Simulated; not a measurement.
# ScHCl: a trial structure relaxed, part 2 of 4

Aim: relax ScHCl from this start, KLiSe type (P4/nmm, No. 129), and see where it ends.

DFT PBE, scalar-relativistic, plane waves, PAW.

## Step 3: A loose first relaxation (candidate A)

input.yaml reads:

```yaml
crystal:
  lattice:
    - [3.9203992044, 0.0, 0.0]
    - [0.0, 3.9203992044, 0.0]
    - [0.0, 0.0, 6.284616037]
  atoms:
    - { symbol: Sc, position: [0.5, 0.0, 0.6453] }
    - { symbol: Sc, position: [0.0, 0.5, 0.3547] }
    - { symbol: H, position: [0.0, 0.0, 0.0] }
    - { symbol: H, position: [0.5, 0.5, 0.0] }
    - { symbol: Cl, position: [0.5, 0.0, 0.1996] }
    - { symbol: Cl, position: [0.0, 0.5, 0.8004] }
basis:
  ecutwfc: 420
kpoints:
  mp_grid: { grid: [4, 4, 4] }
hamiltonian:
  xc: pbe
scf:
  occupations: { method: gaussian, width: 0.1 }
  lower_state_search: "off"
output:
  forces: true
  stress: true
  eigenvalues: true
relax:
  adjacent_minimum: "off"
  f_tol: 0.04
  max_steps: 70
  cell: { stress_tol: 0.4 }
```

Started as:

```
dft run input.yaml --threads 1 --pin off --max-ram 2560MiB --backend cpu --events-out ev --progress --plain --runs-dir out
```

Standard output:

```text
Warning: RAYON_NUM_THREADS=1 ignored (pool sized by the plan → 1); use --threads N
Engine: dft, aarch64-unknown-linux-gnu
Pseudopotentials: kind: paw
Pseudopotential: Sc, paw, valence charge 11, recommended cutoff 420 eV (normal), Sc.paw
Pseudopotential: H, paw, valence charge 1, recommended cutoff 420 eV (normal), H.paw
Pseudopotential: Cl, paw, valence charge 7, recommended cutoff 420 eV (normal), Cl.paw
Functional definition: PBE
  parameter kappa = 0.804
  parameter beta = 0.06672455060314922
  exchange = pbe_x(kappa = kappa, mu = beta*pi^2/3)
  correlation = pbe_c(beta = beta)
Crystal: 6 atoms, lattice volume = 96.592 Å³
Basis set: ecut = 420 eV, 1893 PW (Γ), exchange–correlation on 54×54×90 points (8 copies of the dense FFT grid, shifted against one another)
Bands: 25, of which v1, the nominal top of the filled ones, is band 19 counted from 1 (18 counted from 0)
Symmetry: 16 space group operations
Space group: P4/nmm (ITA 129), of the structure as read, at distance tolerance 4.6e-5 Å
k-points: 18 of 64
Non-local potential: Sc, projectors of the file, l = 0: 3, l = 1: 2, l = 2: 3, l = 3: 1
Non-local potential: H, projectors of the file, l = 0: 2, l = 1: 1
Non-local potential: Cl, projectors of the file, l = 0: 2, l = 1: 2, l = 2: 2
PAW form: soft (Blöchl's): semilocal exchange-correlation on the pseudo side does not see the compensation charge
PAW one-centre angular grid: Sc, 590 points (default); XC on 64 Gauss nodes
PAW one-centre angular grid: H, 110 points (default); XC on 64 Gauss nodes
PAW one-centre angular grid: Cl, 110 points (default); XC on 64 Gauss nodes
Initial density: superposition of atomic densities (neutral atoms: chi_scale 0, normalization atom), corrected by the library's trained network
Initial wavefunctions: pseudopotential atomic-orbital guess
Functional: x = pbe(κ = 0.804, μ = 0.2195149727645171), c = pbe(β = 0.06672455060314922)
SCF iter   1: F=—  HF=-6462.206069 eV  |F-HF|=—  |Δ(HF+E_count)|=         —  Δρ=1.32e-2  dr2=7.16e-1  ethr=1.77e-3  ⟨swp⟩=4.7  Hψ=1844  notcnv=0
preconditioner: auto → Kerker (q_TF=auto, 2.335 Å⁻¹)  [metal: Δε(μ)=0.031 eV  Ē_g=7.488 eV  σ=0.100 eV  W_gap=0.17  n_scr=20 (ndim 8)  ℏωp=17.7 eV  f_vac=0.000  D(μ)=5.68/eV (n_scr^D=50)]
SCF iter   2: F=—  HF=-6462.152007 eV  |F-HF|=—  |Δ(HF+E_count)|=   5.41e-2  Δρ=5.70e-3  dr2=1.57e-1  ethr=1.77e-3  ⟨swp⟩=1.0  Hψ=594  notcnv=0
SCF iter   3: F=—  HF=-6462.136277 eV  |F-HF|=—  |Δ(HF+E_count)|=   1.57e-2  Δρ=1.62e-3  dr2=5.54e-3  ethr=4.13e-4  ⟨swp⟩=1.6  Hψ=463  notcnv=0  defer=8
SCF iter   4: F=—  HF=-6462.136314 eV  |F-HF|=—  |Δ(HF+E_count)|=   3.69e-5  Δρ=7.18e-4  dr2=7.10e-4  ethr=1.46e-5  ⟨swp⟩=2.2  Hψ=605  notcnv=0  defer=8
SCF iter   5: F=—  HF=-6462.136302 eV  |F-HF|=—  |Δ(HF+E_count)|=   1.19e-5  Δρ=2.00e-4  dr2=5.04e-5  ethr=1.87e-6  ⟨swp⟩=1.8  Hψ=482  notcnv=0  defer=8
SCF iter   6: F=—  HF=-6462.136331 eV  |F-HF|=—  |Δ(HF+E_count)|=   2.84e-5  Δρ=5.48e-5  dr2=6.34e-6  ethr=1.33e-7  ⟨swp⟩=2.3  Hψ=611  notcnv=0  defer=11
SCF iter   7: F=—  HF=-6462.136331 eV  |F-HF|=—  |Δ(HF+E_count)|=   3.80e-8  Δρ=2.07e-5  dr2=8.39e-7  ethr=1.67e-8  ⟨swp⟩=1.3  Hψ=443  notcnv=0  defer=11
SCF iter   8: F=-6462.136331 eV  HF=-6462.136331 eV  |F-HF|=1.31e-8  |Δ(HF+E_count)|=   2.77e-8  Δρ=3.29e-6  dr2=2.01e-8  ethr=2.63e-10  ⟨swp⟩=5.6  Hψ=1657  notcnv=0
SCF 1 converged in 8 iterations: F = -6462.136331 eV  dr2 = 2.01e-8
relax step   1: F+E_penalty+E_count = -6462.13633057 eV  Δ(F+E_penalty+E_count) = +0.000e0 eV  max|allowed force component| = 1.878e0 eV/Å  Δτ_max = 0.0000 Å  P = -4.962 GPa  Ω = 96.592 Å³  (8 SCF iters, dr2 threshold 1.00e-7 eV, accepted)
Crystal: 6 atoms, lattice volume = 93.181 Å³
Basis set: ecut = 420 eV, 1821 PW (Γ), exchange–correlation on 54×54×90 points (8 copies of the dense FFT grid, shifted against one another)
Initial density: handed on by an earlier stage of this run
Initial wavefunctions: those handed on with the density
SCF iter   1: F=—  HF=-6463.902336 eV  |F-HF|=—  |Δ(HF+E_count)|=         —  Δρ=3.00e-2  dr2=3.34e0  ethr=3.10e-3  ⟨swp⟩=6.8  Hψ=2013  notcnv=0
preconditioner: auto → Kerker (q_TF=auto, 2.349 Å⁻¹)  [metal: Δε(μ)=0.045 eV  Ē_g=8.098 eV  σ=0.100 eV  W_gap=0.24  n_scr=20 (ndim 8)  ℏωp=18.0 eV  f_vac=0.000  D(μ)=5.35/eV (n_scr^D=46)]
SCF iter   2: F=—  HF=-6463.503226 eV  |F-HF|=—  |Δ(HF+E_count)|=   3.99e-1  Δρ=1.53e-2  dr2=1.21e0  ethr=3.10e-3  ⟨swp⟩=1.9  Hψ=645  notcnv=0  defer=6
SCF iter   3: F=—  HF=-6463.282447 eV  |F-HF|=—  |Δ(HF+E_count)|=   2.21e-1  Δρ=5.85e-3  dr2=3.85e-2  ethr=3.10e-3  ⟨swp⟩=2.2  Hψ=632  notcnv=0  defer=6
SCF iter   4: F=—  HF=-6463.275602 eV  |F-HF|=—  |Δ(HF+E_count)|=   6.85e-3  Δρ=1.71e-3  dr2=1.31e-2  ethr=1.01e-4  ⟨swp⟩=1.7  Hψ=609  notcnv=0  defer=13
SCF iter   5: F=—  HF=-6463.273839 eV  |F-HF|=—  |Δ(HF+E_count)|=   1.76e-3  Δρ=4.52e-4  dr2=2.39e-4  ethr=3.44e-5  ⟨swp⟩=2.3  Hψ=564  notcnv=0  defer=13
SCF iter   6: F=—  HF=-6463.274013 eV  |F-HF|=—  |Δ(HF+E_count)|=   1.74e-4  Δρ=1.46e-4  dr2=2.51e-5  ethr=6.29e-7  ⟨swp⟩=2.1  Hψ=619  notcnv=0  defer=13
SCF iter   7: F=—  HF=-6463.274032 eV  |F-HF|=—  |Δ(HF+E_count)|=   1.88e-5  Δρ=3.92e-5  dr2=1.71e-6  ethr=6.62e-8  ⟨swp⟩=2.4  Hψ=760  notcnv=0  defer=13
SCF iter   8: F=-6463.274032 eV  HF=-6463.274032 eV  |F-HF|=4.30e-9  |Δ(HF+E_count)|=   6.91e-7  Δρ=8.71e-6  dr2=7.87e-8  ethr=1.58e-9  ⟨swp⟩=8.2  Hψ=1968  notcnv=0
the search or the solves at the SCF's close seem to have found levels that the self-consistency loop had missed (the run counts 2). By its estimate they hold under 1e-12 electrons; where the run keeps them, the occupations were computed again with them
SCF 2 converged in 8 iterations: F = -6463.274032 eV  dr2 = 7.87e-8
relax step   2: F+E_penalty+E_count = -6463.27403225 eV  Δ(F+E_penalty+E_count) = -1.138e0 eV  max|allowed force component| = 2.072e0 eV/Å  Δτ_max = 0.1967 Å  P = -4.083 GPa  Ω = 93.181 Å³  energy of the carried Pulay correction = +1.032e-3 eV  (8 SCF iters, dr2 threshold 6.00e-7 eV, accepted)
Crystal: 6 atoms, lattice volume = 90.103 Å³
Basis set: ecut = 420 eV, 1773 PW (Γ), exchange–correlation on 54×54×90 points (8 copies of the dense FFT grid, shifted against one another)
SCF iter   1: F=—  HF=-6464.856348 eV  |F-HF|=—  |Δ(HF+E_count)|=         —  Δρ=2.20e-2  dr2=1.79e0  ethr=3.10e-3  ⟨swp⟩=7.2  Hψ=1989  notcnv=0
preconditioner: auto → Kerker (q_TF=auto, 2.363 Å⁻¹)  [metal: Δε(μ)=0.010 eV  Ē_g=8.340 eV  σ=0.100 eV  W_gap=0.06  n_scr=20 (ndim 8)  ℏωp=18.3 eV  f_vac=0.000  D(μ)=5.16/eV (n_scr^D=46)]
SCF iter   2: F=—  HF=-6464.622251 eV  |F-HF|=—  |Δ(HF+E_count)|=   2.34e-1  Δρ=1.23e-2  dr2=7.67e-1  ethr=3.10e-3  ⟨swp⟩=1.1  Hψ=595  notcnv=0  defer=1
SCF iter   3: F=—  HF=-6464.446247 eV  |F-HF|=—  |Δ(HF+E_count)|=   1.76e-1  Δρ=4.30e-3  dr2=3.93e-2  ethr=2.02e-3  ⟨swp⟩=2.0  Hψ=670  notcnv=0  defer=7
SCF iter   4: F=—  HF=-6464.438526 eV  |F-HF|=—  |Δ(HF+E_count)|=   7.72e-3  Δρ=1.19e-3  dr2=2.46e-3  ethr=1.03e-4  ⟨swp⟩=2.7  Hψ=740  notcnv=0  defer=10
SCF iter   5: F=—  HF=-6464.438626 eV  |F-HF|=—  |Δ(HF+E_count)|=   1.01e-4  Δρ=3.30e-4  dr2=1.08e-4  ethr=6.46e-6  ⟨swp⟩=2.4  Hψ=659  notcnv=0  defer=10
SCF iter   6: F=—  HF=-6464.438771 eV  |F-HF|=—  |Δ(HF+E_count)|=   1.45e-4  Δρ=9.36e-5  dr2=1.03e-5  ethr=2.83e-7  ⟨swp⟩=2.2  Hψ=676  notcnv=0  defer=10
SCF iter   7: F=—  HF=-6464.438778 eV  |F-HF|=—  |Δ(HF+E_count)|=   6.95e-6  Δρ=2.52e-5  dr2=6.53e-7  ethr=2.72e-8  ⟨swp⟩=2.3  Hψ=657  notcnv=0  defer=10
SCF iter   8: F=-6464.438778 eV  HF=-6464.438778 eV  |F-HF|=5.49e-9  |Δ(HF+E_count)|=   2.06e-7  Δρ=7.33e-6  dr2=5.24e-8  ethr=1.58e-9  ⟨swp⟩=7.2  Hψ=1912  notcnv=0
SCF 3 converged in 8 iterations: F = -6464.438778 eV  dr2 = 5.24e-8
relax step   3: F+E_penalty+E_count = -6464.43877791 eV  Δ(F+E_penalty+E_count) = -1.165e0 eV  max|allowed force component| = 1.892e0 eV/Å  Δτ_max = 0.1948 Å  P = -2.897 GPa  Ω = 90.103 Å³  energy of the carried Pulay correction = +1.997e-3 eV  (8 SCF iters, dr2 threshold 6.00e-7 eV, accepted)
[... from here on, the SCF cycles and remarks between the steps are left out ...]
relax step   4: F+E_penalty+E_count = -6465.45760803 eV  Δ(F+E_penalty+E_count) = -1.019e0 eV  max|allowed force component| = 2.107e0 eV/Å  Δτ_max = 0.1935 Å  P = -1.143 GPa  Ω = 87.540 Å³  energy of the carried Pulay correction = +2.824e-3 eV  (7 SCF iters, dr2 threshold 6.00e-7 eV, accepted)
relax step   5: F+E_penalty+E_count = -6466.43408837 eV  Δ(F+E_penalty+E_count) = -9.765e-1 eV  max|allowed force component| = 2.275e0 eV/Å  Δτ_max = 0.1949 Å  P = -0.057 GPa  Ω = 85.119 Å³  energy of the carried Pulay correction = +3.627e-3 eV  (7 SCF iters, dr2 threshold 6.00e-7 eV, accepted)
relax step   6: F+E_penalty+E_count = -6467.37929605 eV  Δ(F+E_penalty+E_count) = -9.452e-1 eV  max|allowed force component| = 2.129e0 eV/Å  Δτ_max = 0.1986 Å  P = -0.857 GPa  Ω = 83.717 Å³  energy of the carried Pulay correction = +4.102e-3 eV  (7 SCF iters, dr2 threshold 6.00e-7 eV, accepted)
relax step   7: F+E_penalty+E_count = -6468.06393561 eV  Δ(F+E_penalty+E_count) = -6.846e-1 eV  max|allowed force component| = 8.600e-1 eV/Å  Δτ_max = 0.1994 Å  P = -0.413 GPa  Ω = 82.058 Å³  energy of the carried Pulay correction = +4.674e-3 eV  (7 SCF iters, dr2 threshold 6.00e-7 eV, accepted)
relax step   8: F+E_penalty+E_count = -6468.36321016 eV  Δ(F+E_penalty+E_count) = -2.993e-1 eV  max|allowed force component| = 4.771e-1 eV/Å  Δτ_max = 0.1241 Å  P = +0.733 GPa  Ω = 81.321 Å³  energy of the carried Pulay correction = +4.932e-3 eV  (7 SCF iters, dr2 threshold 6.00e-7 eV, accepted)
relax step   9: F+E_penalty+E_count = -6468.60568078 eV  Δ(F+E_penalty+E_count) = -2.425e-1 eV  max|allowed force component| = 4.423e-1 eV/Å  Δτ_max = 0.0050 Å  P = +0.517 GPa  Ω = 81.325 Å³  energy of the carried Pulay correction = +4.930e-3 eV  (7 SCF iters, dr2 threshold 6.00e-7 eV, accepted)
relax step  10: F+E_penalty+E_count = -6468.85064878 eV  Δ(F+E_penalty+E_count) = -2.450e-1 eV  max|allowed force component| = 1.637e-1 eV/Å  Δτ_max = 0.0650 Å  P = +1.419 GPa  Ω = 80.804 Å³  energy of the carried Pulay correction = +5.114e-3 eV  (6 SCF iters, dr2 threshold 6.00e-7 eV, accepted)
relax step  11: F+E_penalty+E_count = -6469.01176005 eV  Δ(F+E_penalty+E_count) = -1.611e-1 eV  max|allowed force component| = 1.672e-1 eV/Å  Δτ_max = 0.0358 Å  P = +1.231 GPa  Ω = 81.965 Å³  energy of the carried Pulay correction = +4.707e-3 eV  (7 SCF iters, dr2 threshold 6.00e-7 eV, accepted)
relax step  12: F+E_penalty+E_count = -6469.13854169 eV  Δ(F+E_penalty+E_count) = -1.268e-1 eV  max|allowed force component| = 3.414e-2 eV/Å  Δτ_max = 0.0651 Å  P = +1.187 GPa  Ω = 83.629 Å³  energy of the carried Pulay correction = +4.132e-3 eV  (7 SCF iters, dr2 threshold 6.00e-7 eV, accepted)
relax step  13: F+E_penalty+E_count = -6469.21108705 eV  Δ(F+E_penalty+E_count) = -7.255e-2 eV  max|allowed force component| = 1.589e-1 eV/Å  Δτ_max = 0.0147 Å  P = +1.124 GPa  Ω = 84.266 Å³  energy of the carried Pulay correction = +3.916e-3 eV  (6 SCF iters, dr2 threshold 6.00e-7 eV, accepted)
relax step  14: F+E_penalty+E_count = -6469.23273284 eV  Δ(F+E_penalty+E_count) = -2.165e-2 eV  max|allowed force component| = 2.360e-1 eV/Å  Δτ_max = 0.1161 Å  P = -0.522 GPa  Ω = 89.561 Å³  energy of the carried Pulay correction = +2.170e-3 eV  (7 SCF iters, dr2 threshold 6.00e-7 eV, accepted)
relax step  15: F+E_penalty+E_count = -6469.25365533 eV  Δ(F+E_penalty+E_count) = -2.092e-2 eV  max|allowed force component| = 1.217e-2 eV/Å  Δτ_max = 0.0390 Å  P = +0.018 GPa  Ω = 87.664 Å³  energy of the carried Pulay correction = +2.784e-3 eV  (7 SCF iters, dr2 threshold 6.00e-7 eV, accepted)
relax step  16: F+E_penalty+E_count = -6469.31257979 eV  Δ(F+E_penalty+E_count) = -5.892e-2 eV  max|allowed force component| = 2.072e-2 eV/Å  Δτ_max = 0.0000 Å  P = +0.788 GPa  Ω = 87.664 Å³  stress off target by 2.17e0 GPa  SCF on the basis re-selected at this cell (its energy is not comparable with the rows above)  (6 SCF iters)
relax step  17: F+E_penalty+E_count = -6469.34682978 eV  Δ(F+E_penalty+E_count) = -3.425e-2 eV  max|allowed force component| = 1.408e-2 eV/Å  Δτ_max = 0.0554 Å  P = +0.304 GPa  Ω = 90.667 Å³  energy of the carried Pulay correction = -1.086e-3 eV  (7 SCF iters, dr2 threshold 6.00e-7 eV, accepted)
relax step  18: F+E_penalty+E_count = -6469.36130065 eV  Δ(F+E_penalty+E_count) = -1.447e-2 eV  max|allowed force component| = 2.119e-2 eV/Å  Δτ_max = 0.0573 Å  P = +0.091 GPa  Ω = 93.694 Å³  energy of the carried Pulay correction = -2.145e-3 eV  (7 SCF iters, dr2 threshold 6.00e-7 eV, accepted)
relax step  19: F+E_penalty+E_count = -6469.36427551 eV  Δ(F+E_penalty+E_count) = -2.975e-3 eV  max|allowed force component| = 8.004e-3 eV/Å  Δτ_max = 0.0411 Å  P = +0.032 GPa  Ω = 95.728 Å³  energy of the carried Pulay correction = -2.837e-3 eV  (7 SCF iters, dr2 threshold 5.17e-7 eV, accepted)
relax step  20: F+E_penalty+E_count = -6469.36446806 eV  Δ(F+E_penalty+E_count) = -1.926e-4 eV  max|allowed force component| = 9.729e-3 eV/Å  Δτ_max = 0.0160 Å  P = +0.030 GPa  Ω = 96.544 Å³  energy of the carried Pulay correction = -3.111e-3 eV  (8 SCF iters, accepted)
Basis set: ecut = 420 eV, 1911 PW (Γ), exchange–correlation on 48×48×128 points (8 copies of the dense FFT grid, shifted against one another)
iter 1 solved again at ethr=3.63e-8 eV; its pass at ethr=3.10e-3 eV (dr2=1.38e-5 eV) is discarded
SCF iter   1: F=—  HF=-6469.369205 eV  |F-HF|=—  |Δ(HF+E_count)|=         —  Δρ=3.82e-4  dr2=1.13e-5  ethr=3.63e-8  ⟨swp⟩=3.6  Hψ=3257  notcnv=0
preconditioner: auto → LDOS  [metal: Δε(μ)=0.007 eV  Ē_g=8.955 eV  σ=0.100 eV  W_gap=0.04  n_scr=18 (ndim 8)  ℏωp=17.7 eV  f_vac=0.118  D(μ)=5.35/eV (n_scr^D=56)  β→1.0]
SCF iter   2: F=—  HF=-6469.369869 eV  |F-HF|=—  |Δ(HF+E_count)|=   6.64e-4  Δρ=2.52e-5  dr2=3.11e-7  ethr=2.98e-8  ⟨swp⟩=2.1  Hψ=625  notcnv=0
SCF iter   3: F=—  HF=-6469.369873 eV  |F-HF|=—  |Δ(HF+E_count)|=   4.17e-6  Δρ=5.95e-6  dr2=2.58e-8  ethr=8.19e-10  ⟨swp⟩=2.7  Hψ=803  notcnv=0
SCF iter   4: F=-6469.369873 eV  HF=-6469.369873 eV  |F-HF|=1.09e-9  |Δ(HF+E_count)|=   1.26e-9  Δρ=1.43e-6  dr2=3.02e-9  ethr=1.01e-11  ⟨swp⟩=6.4  Hψ=1805  notcnv=0
SCF 21 converged in 4 iterations: F = -6469.369873 eV  dr2 = 3.02e-9
relax step  21: F+E_penalty+E_count = -6469.36987304 eV  Δ(F+E_penalty+E_count) = -5.405e-3 eV  max|allowed force component| = 1.123e-2 eV/Å  Δτ_max = 0.0000 Å  P = +0.071 GPa  Ω = 96.544 Å³  stress off target by 1.59e-1 GPa  SCF on the basis re-selected at this cell (its energy is not comparable with the rows above)  (4 SCF iters)
basis re-selected at this cell: Δ(F+E_penalty+E_count) = -5.405e-3 eV, ΔP = +0.041 GPa vs the last step (what re-selecting the basis moved, of the pressure what is left beyond the Pulay correction that the steps carried, after the strain that the cell walked since its last selection, with what the two solves' SCF thresholds leave and, on support functions, any second-order correction that the steps lacked; it is no measure of the basis error at this ecutwfc). The dense FFT grid was sized anew with the basis: this SCF ran on 24×24×64 points, the steps before it on 24×24×60, so part of this shift can come from that change (see relax.cell in the input reference). This SCF's stress stands 1.59e-1 GPa from its target on what of the cell is left free (relax.cell.stress_tol is 4.00e-1 GPa) and its largest allowed force component is 1.12e-2 eV/Å (relax.f_tol is 4.00e-2 eV/Å): within both
SCF converged after 4 iterations
Free energy (F): -6469.369873 eV
Harris-Foulkes:  -6469.369873 eV  (|F-HF|=1.09e-9)
Internal energy: -6469.343102 eV  (E = F + TS)
E sigma→0 (E₀):  -6469.356487 eV
Entropy (-TS):   -0.026771 eV (-4.462 meV/atom)
Fermi energy:    8.333619 eV
--- Per-component energies (eV) ---
  E_band       = -393.706410
  E_kinetic    = 879.047321
  E_local      = -3021.569613  (includes V_loc(G=0)·N_el)
  E_nonlocal   = 226.430752
  E_hartree    = 1140.694053
  E_xc         = -444.474254
  E_vxc        = -530.524814  (∫ρ·V_xc dr)
  E_paw        = -3231.392967  (= ΣΔE_a)
  E_vpaw       = -228.474214  (= ΣTr[D̂ρ^β])
  E_aug_tail   = -0.002264  (compensation charges beyond the density's cutoff)
  E_ewald      = -2018.076130
  E_smearing   = -0.026771  (= −TS)
  E_closure    = -0.000000  (closes the sum)
  Σ components = -6469.369873   (vs F -6469.369873, Δ=0.00e0)
--- Forces (eV/Å), atoms counted from 1 ---
  atom   1  Sc     0.00000000     0.00000000     0.01123312
  atom   2  Sc     0.00000000     0.00000000    -0.01123312
  atom   3  H      0.00000000     0.00000000    -0.00000000
  atom   4  H      0.00000000     0.00000000    -0.00000000
  atom   5  Cl     0.00000000     0.00000000     0.00798758
  atom   6  Cl     0.00000000     0.00000000    -0.00798758
  max |Σ_I F_I| component: 1.73e-18 eV/Å
--- Stress (GPa, compression-positive) ---
        0.026841       0.000000       0.000000
        0.000000       0.026841       0.000000
        0.000000       0.000000       0.159145
  P = ⅓ Tr σ = 0.0709 GPa (0.709 kbar)
--- Band table (eV; the first three rows and the last of 18) ---
  k-point 0: bands = ["-41.8386", "-41.8181", "-20.6071", "-20.4607", "-20.4026", "-20.4026", "-20.3674", "-20.3674", "-9.5834", "-9.5048", "-0.2623", "2.0345", "2.7612", "3.6195", "3.6195", "3.6568", "3.6568", "4.5043", "7.5582", "8.4770", "9.6094", "9.7257", "9.7257", "10.5238", "10.7645"]
  k-point 1: bands = ["-41.8386", "-41.8181", "-20.6071", "-20.4607", "-20.4026", "-20.4026", "-20.3674", "-20.3674", "-9.5735", "-9.5150", "-0.2266", "1.7836", "3.0330", "3.6187", "3.6187", "3.6576", "3.6576", "4.5045", "7.5564", "8.3532", "9.6022", "9.7273", "9.7273", "10.5239", "10.7644"]
  k-point 2: bands = ["-41.8386", "-41.8181", "-20.6071", "-20.4608", "-20.4026", "-20.4026", "-20.3674", "-20.3674", "-9.5571", "-9.5317", "-0.1877", "1.6036", "3.2338", "3.6178", "3.6178", "3.6585", "3.6585", "4.5046", "7.5545", "8.2248", "9.6004", "9.7289", "9.7289", "10.5240", "10.6566"]
  k-point 17: bands = ["-41.7858", "-41.7858", "-20.6316", "-20.6316", "-20.5553", "-20.5553", "-20.4589", "-20.4589", "-8.6987", "-8.6987", "1.3502", "1.3502", "1.4224", "1.4224", "2.6750", "2.6750", "3.0883", "3.0883", "8.4585", "8.4585", "10.1343", "10.1343", "10.8415", "10.8415", "11.4733"]
--- Relaxed structure (19 steps of the walk, 19 accepted, 2 SCFs on fresh bases) ---
  F+E_penalty+E_count = -6469.36987304 eV   max|allowed force component| = 1.123e-2 eV/Å   (the final SCF, on the basis selected at the relaxed cell)
  cell:  # Å, volume = 96.5437 Å³
    - [3.2730080774692403, 2.118710266565213e-33, 0.0]
    - [8.022301009324593e-34, 3.2730080774692407, 0.0]
    - [0.0, 0.0, 9.012181740563673]
  atoms:
    - { symbol: Sc, position: [0.5, 1.7043931939443357e-35, 0.8557177279025671] }
    - { symbol: Sc, position: [1.7687589487616812e-34, 0.49999999999999994, 0.14428227209743325] }
    - { symbol: H, position: [-2.6223448065909323e-34, -2.991108609345698e-35, -1.2881258255976883e-18] }
    - { symbol: H, position: [0.5, 0.49999999999999994, -1.288125825597688e-18] }
    - { symbol: Cl, position: [0.5, 1.0399467063267929e-35, 0.29817888388202496] }
    - { symbol: Cl, position: [8.993415139711448e-35, 0.49999999999999994, 0.7018211161179753] }
```

It took 75 s on 1 thread of Arm Neoverse V2, shared host; peak memory 0.36 GiB.

Step by step:

| step | E - E(step 1) (eV/cell) | largest force component (eV/Å) | pressure (GPa) | volume (Å³) |
| --- | --- | --- | --- | --- |
| 1 | 0.0000 | 1.8778 | -4.96 | 96.59 |
| 2 | -1.1377 | 2.0723 | -4.08 | 93.18 |
| 3 | -2.3024 | 1.8925 | -2.90 | 90.10 |
| 4 | -3.3213 | 2.1068 | -1.14 | 87.54 |
| 5 | -4.2978 | 2.2751 | -0.06 | 85.12 |
| 6 | -5.2430 | 2.1288 | -0.86 | 83.72 |
| 7 | -5.9276 | 0.8600 | -0.41 | 82.06 |
| 8 | -6.2269 | 0.4771 | 0.73 | 81.32 |
| 9 | -6.4694 | 0.4423 | 0.52 | 81.33 |
| 10 | -6.7143 | 0.1637 | 1.42 | 80.80 |
| 11 | -6.8754 | 0.1672 | 1.23 | 81.97 |
| 12 | -7.0022 | 0.0341 | 1.19 | 83.63 |
| 13 | -7.0748 | 0.1589 | 1.12 | 84.27 |
| 14 | -7.0964 | 0.2360 | -0.52 | 89.56 |
| 15 | -7.1173 | 0.0122 | 0.02 | 87.66 |
| 16 | -7.1762 | 0.0207 | 0.79 | 87.66 |
| 17 | -7.2105 | 0.0141 | 0.30 | 90.67 |
| 18 | -7.2250 | 0.0212 | 0.09 | 93.69 |
| 19 | -7.2279 | 0.0080 | 0.03 | 95.73 |
| 20 | -7.2281 | 0.0097 | 0.03 | 96.54 |
| 21 | -7.2335 | 0.0112 | 0.07 | 96.54 |

Step 1 is the start. Steps 16, 21 each repeat the geometry before them on a plane-wave basis chosen anew, so the energy can jump there without any move.

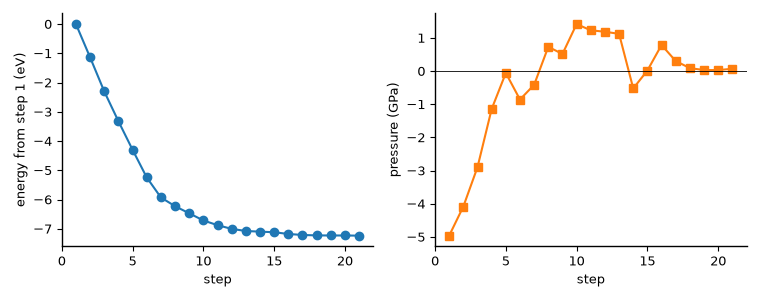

Energy and pressure along the relaxation.

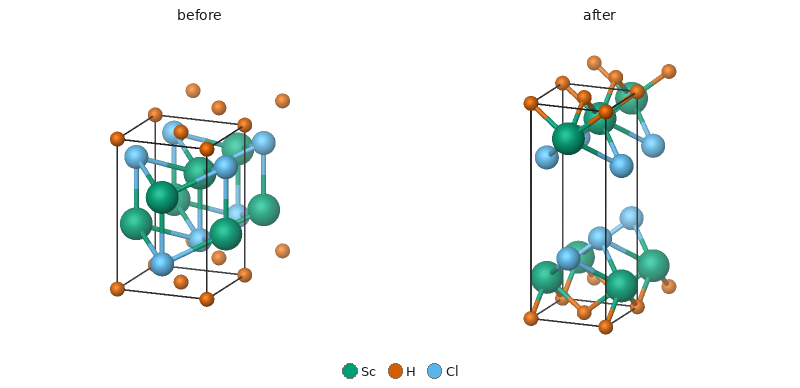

Before and after, at one scale.

|  | before | after | change |
| --- | --- | --- | --- |
| a (Å) | 3.920 | 3.273 | -16.5 % |
| b (Å) | 3.920 | 3.273 | -16.5 % |
| c (Å) | 6.285 | 9.012 | +43.4 % |
| volume (Å³/atom) | 16.10 | 16.09 | 0.0 % |
| shortest distance (Å) | 2.327 | 2.090 | -10.2 % |
| space group (0.01 Å) | P4/nmm | P4/nmm | same |

The run keeps the 16 symmetry operations of the start, so it could not have lowered the symmetry.

(Part 2 of 4 ends here.)
